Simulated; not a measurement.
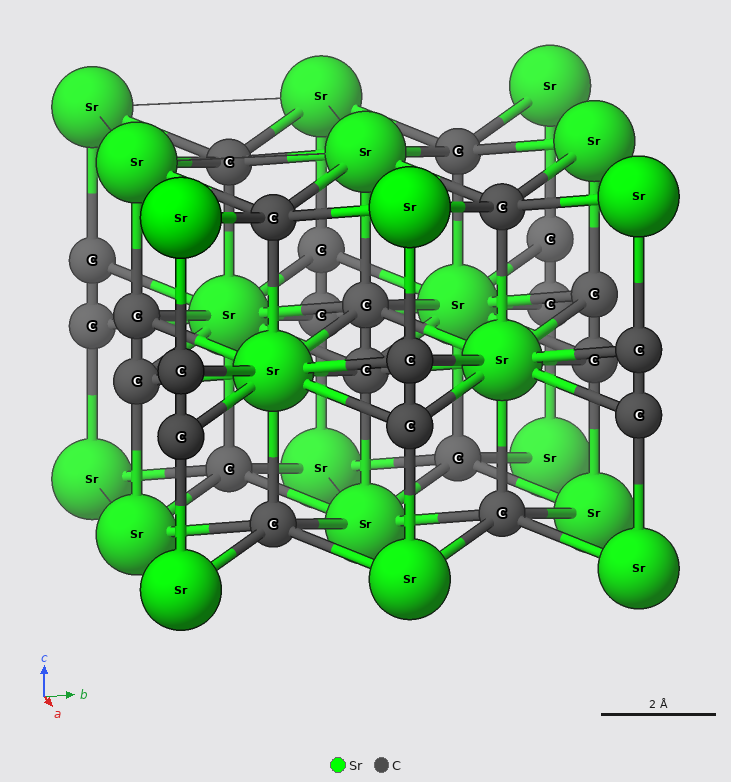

Figure 1. The input geometry (ball-and-stick view of the cell 2 times as large as that of the calculation, set on its symmetry axes, repeated 2 × 2 × 1, seen slightly off an axis).

Single-point calculation of SrC2

- system: SrC2 (I4/mmm, 3 atoms in the cell)
- method: DFT PBE, scalar-relativistic, plane waves, PAW, no spin polarisation

The structure derives from an entry of the Crystallography Open Database. It belongs to a series of runs on one base structure; here: input drawn at random. Figures and captions count atoms from 1; the log counts them from 0 in places.

Input file:
```yaml
crystal:
  lattice:
    - [-2.05715, 2.05715, 3.383]
    - [2.05715, -2.05715, 3.383]
    - [2.05715, 2.05715, -3.383]
  atoms:
    - { symbol: Sr, position: [0.0, 0.0, 0.0] }
    - { symbol: C, position: [0.412, 0.412, 0.0] }
    - { symbol: C, position: [0.588, 0.588, 0.0] }
basis:
  ecutwfc: 420
kpoints:
  mp_grid: { kspacing: 0.49 }
hamiltonian:
  xc: pbe
scf:
  occupations: { method: gaussian, width: 0.1 }
  max_iter: 80
  convergence: { dr2_threshold: "1e-11 eV" }
output:
  forces: true
  stress: true
  eigenvalues: true
```

Machine: 1 thread of an x86-64 CPU, shared host.

Launch command:
```bash
dft run input.yaml --threads 1 --pin off --max-ram 1331MiB --backend cpu --events-out ev --progress --plain --runs-dir out
```

Output:
```
Engine: dft, x86_64-unknown-linux-gnu
Pseudopotentials: kind: paw
Pseudopotential: Sr, paw, valence charge 10, recommended cutoff 420 eV (normal), Sr.paw
Pseudopotential: C, paw, valence charge 4, recommended cutoff 420 eV (normal), C.paw
Functional definition: PBE
  parameter kappa = 0.804
  parameter beta = 0.06672455060314922
  exchange = pbe_x(kappa = kappa, mu = beta*pi^2/3)
  correlation = pbe_c(beta = beta)
Crystal: 3 atoms, lattice volume = 57.266 Å³
Basis set: ecut = 420 eV, 1143 PW (Γ), exchange–correlation on 60×60×60 points (8 copies of the dense FFT grid, shifted against one another)
Bands: 13, of which v1, the nominal top of the filled ones, is band 9 counted from 1 (8 counted from 0)
Symmetry: 16 space group operations
Space group: I4/mmm (ITA 139), of the structure as read, at distance tolerance 3.9e-5 Å
k-points: 18 of 125
Non-local potential: Sr, projectors of the file, l = 0: 3, l = 1: 2, l = 2: 2
Non-local potential: C, projectors of the file, l = 0: 2, l = 1: 2, l = 2: 1
PAW form: soft (Blöchl's): semilocal exchange-correlation on the pseudo side does not see the compensation charge
PAW one-centre angular grid: Sr, 110 points (default); XC on 64 Gauss nodes
PAW one-centre angular grid: C, 110 points (default); XC on 64 Gauss nodes
Initial density: superposition of atomic densities (neutral atoms: chi_scale 0, normalization atom), corrected by the library's trained network
Initial wavefunctions: pseudopotential atomic-orbital guess
Functional: x = pbe(κ = 0.804, μ = 0.2195149727645171), c = pbe(β = 0.06672455060314922)
SCF iter   1: F=—  HF=-4045.826839 eV  |F-HF|=—  |Δ(HF+E_count)|=         —  Δρ=1.80e-3  dr2=1.18e-3  ethr=1.77e-3  ⟨swp⟩=6.5  Hψ=1654  notcnv=0
preconditioner: auto → none  [insulator: Δε(μ)=2.051 eV  Ē_g=14.038 eV  σ=0.100 eV  W_gap=1.00  n_scr=14 (ndim 8)  ℏωp=19.6 eV  f_vac=0.000  D(μ)=0.00/eV (n_scr^D=0)  ε∞_Penn≈3.0]
SCF iter   2: F=—  HF=-4045.831912 eV  |F-HF|=—  |Δ(HF+E_count)|=   5.07e-3  Δρ=1.18e-3  dr2=7.77e-4  ethr=6.54e-6  ⟨swp⟩=3.3  Hψ=632  notcnv=0
SCF iter   3: F=—  HF=-4045.832454 eV  |F-HF|=—  |Δ(HF+E_count)|=   5.42e-4  Δρ=5.83e-4  dr2=7.10e-5  ethr=4.32e-6  ⟨swp⟩=2.0  Hψ=306  notcnv=0
SCF iter   4: F=—  HF=-4045.833080 eV  |F-HF|=—  |Δ(HF+E_count)|=   6.26e-4  Δρ=1.90e-4  dr2=3.65e-5  ethr=3.94e-7  ⟨swp⟩=2.8  Hψ=429  notcnv=0
SCF iter   5: F=—  HF=-4045.833071 eV  |F-HF|=—  |Δ(HF+E_count)|=   9.16e-6  Δρ=5.32e-5  dr2=2.96e-6  ethr=2.03e-7  ⟨swp⟩=2.0  Hψ=306  notcnv=0
SCF iter   6: F=—  HF=-4045.833065 eV  |F-HF|=—  |Δ(HF+E_count)|=   6.29e-6  Δρ=1.71e-5  dr2=2.87e-7  ethr=1.64e-8  ⟨swp⟩=2.0  Hψ=306  notcnv=0
SCF iter   7: F=—  HF=-4045.833065 eV  |F-HF|=—  |Δ(HF+E_count)|=   1.04e-7  Δρ=9.04e-7  dr2=5.60e-10  ethr=1.60e-9  ⟨swp⟩=2.6  Hψ=368  notcnv=0
SCF iter   8: F=—  HF=-4045.833065 eV  |F-HF|=—  |Δ(HF+E_count)|=  3.47e-10  Δρ=2.25e-7  dr2=3.06e-11  ethr=3.11e-12  ⟨swp⟩=3.0  Hψ=461  notcnv=0
SCF iter   9: F=-4045.833065 eV  HF=-4045.833065 eV  |F-HF|=1.36e-12  |Δ(HF+E_count)|=  1.00e-11  Δρ=2.50e-8  dr2=3.33e-13  ethr=1.00e-12  ⟨swp⟩=7.3  Hψ=1199  notcnv=0
SCF 1 converged in 9 iterations: F = -4045.833065 eV  dr2 = 3.33e-13
  greatest PAW one-centre occupation: 0.987 electrons in one spin orbital (limit 2), on the Sr atom at site 0 (counted from 0), in its partial waves of l = 0
SCF converged after 9 iterations
Free energy (F): -4045.833065 eV
Harris-Foulkes:  -4045.833065 eV  (|F-HF|=1.36e-12)
Internal energy: -4045.833065 eV  (E = F + TS)
E sigma→0 (E₀):  -4045.833065 eV
Fermi energy:    5.689070 eV
--- Per-component energies (eV) ---
  E_band       = -113.150286
  E_kinetic    = 421.957385
  E_local      = -924.718655  (includes V_loc(G=0)·N_el)
  E_nonlocal   = 259.757540
  E_hartree    = 231.862369
  E_xc         = -268.936713
  E_vxc        = -280.080532  (∫ρ·V_xc dr)
  E_paw        = -2892.960609  (= ΣΔE_a)
  E_vpaw       = -53.790769  (= ΣTr[D̂ρ^β])
  E_aug_tail   = 0.000012  (compensation charges beyond the density's cutoff)
  E_ewald      = -872.794393
  E_smearing   = -0.000000  (= −TS)
  E_closure    = 0.000000  (closes the sum)
  Σ components = -4045.833065   (vs F -4045.833065, Δ=0.00e0)
--- Forces (eV/Å), atoms counted from 1 ---
  atom   1  Sr     0.00000000    -0.00000000    -0.00000000
  atom   2  C      0.00000000     0.00000000    -6.55408997
  atom   3  C     -0.00000000     0.00000000     6.55408997
  max |Σ_I F_I| component: 1.78e-15 eV/Å
--- Stress (GPa, compression-positive) ---
       -0.079042      -0.000000       0.000000
       -0.000000      -0.079042      -0.000000
        0.000000      -0.000000      21.301139
  P = ⅓ Tr σ = 7.0477 GPa (70.477 kbar)
--- Band table (eV; the first three rows and the last of 18) ---
  k-point 0: bands = ["-28.5580", "-10.5447", "-10.5447", "-10.4236", "-7.9860", "2.5658", "2.6127", "3.6027", "3.6027", "8.4989", "8.4989", "9.3420", "10.1150"]
  k-point 1: bands = ["-28.5495", "-10.7086", "-10.5937", "-10.4447", "-7.7514", "2.2784", "2.3830", "3.4392", "3.4953", "7.6520", "9.8988", "10.5958", "10.9580"]
  k-point 2: bands = ["-28.5361", "-10.7753", "-10.6727", "-10.4802", "-7.7900", "2.1933", "2.5045", "3.3171", "3.8546", "6.7171", "11.3687", "11.9198", "12.9356"]
  k-point 17: bands = ["-28.5435", "-10.7154", "-10.6025", "-10.5775", "-7.7292", "1.3910", "2.8192", "3.1177", "4.5414", "8.8590", "11.3579", "11.5782", "12.0910"]
```

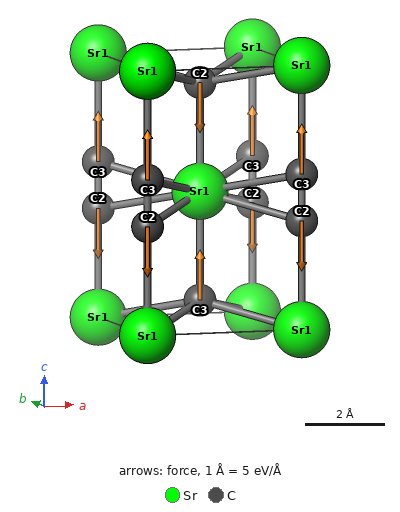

Figure 2. Forces on the atoms as orange arrows (ball-and-stick view of the cell 2 times as large as that of the calculation, set on its symmetry axes, seen slightly off an axis; atoms are numbered from 1 in the order of the input). The largest act on C2, C3 (6.55 eV/Å). The geometry is not a stationary point of this energy.

Key numbers:

| quantity | value |
| --- | --- |
| outcome | converged |
| space group (tolerance 0.01 Å) | I4/mmm (139) |
| electrons treated | 18 |
| free energy | −4045.8331 eV |
| Fermi energy | 5.689 eV |
| gap on the k-point mesh | 2.05 eV |
| pressure | 7.05 GPa |
| largest force (length of the vector) | 6.554 eV/Å |
| wall time | 2.6 s |
| peak memory | 0.31 GiB |
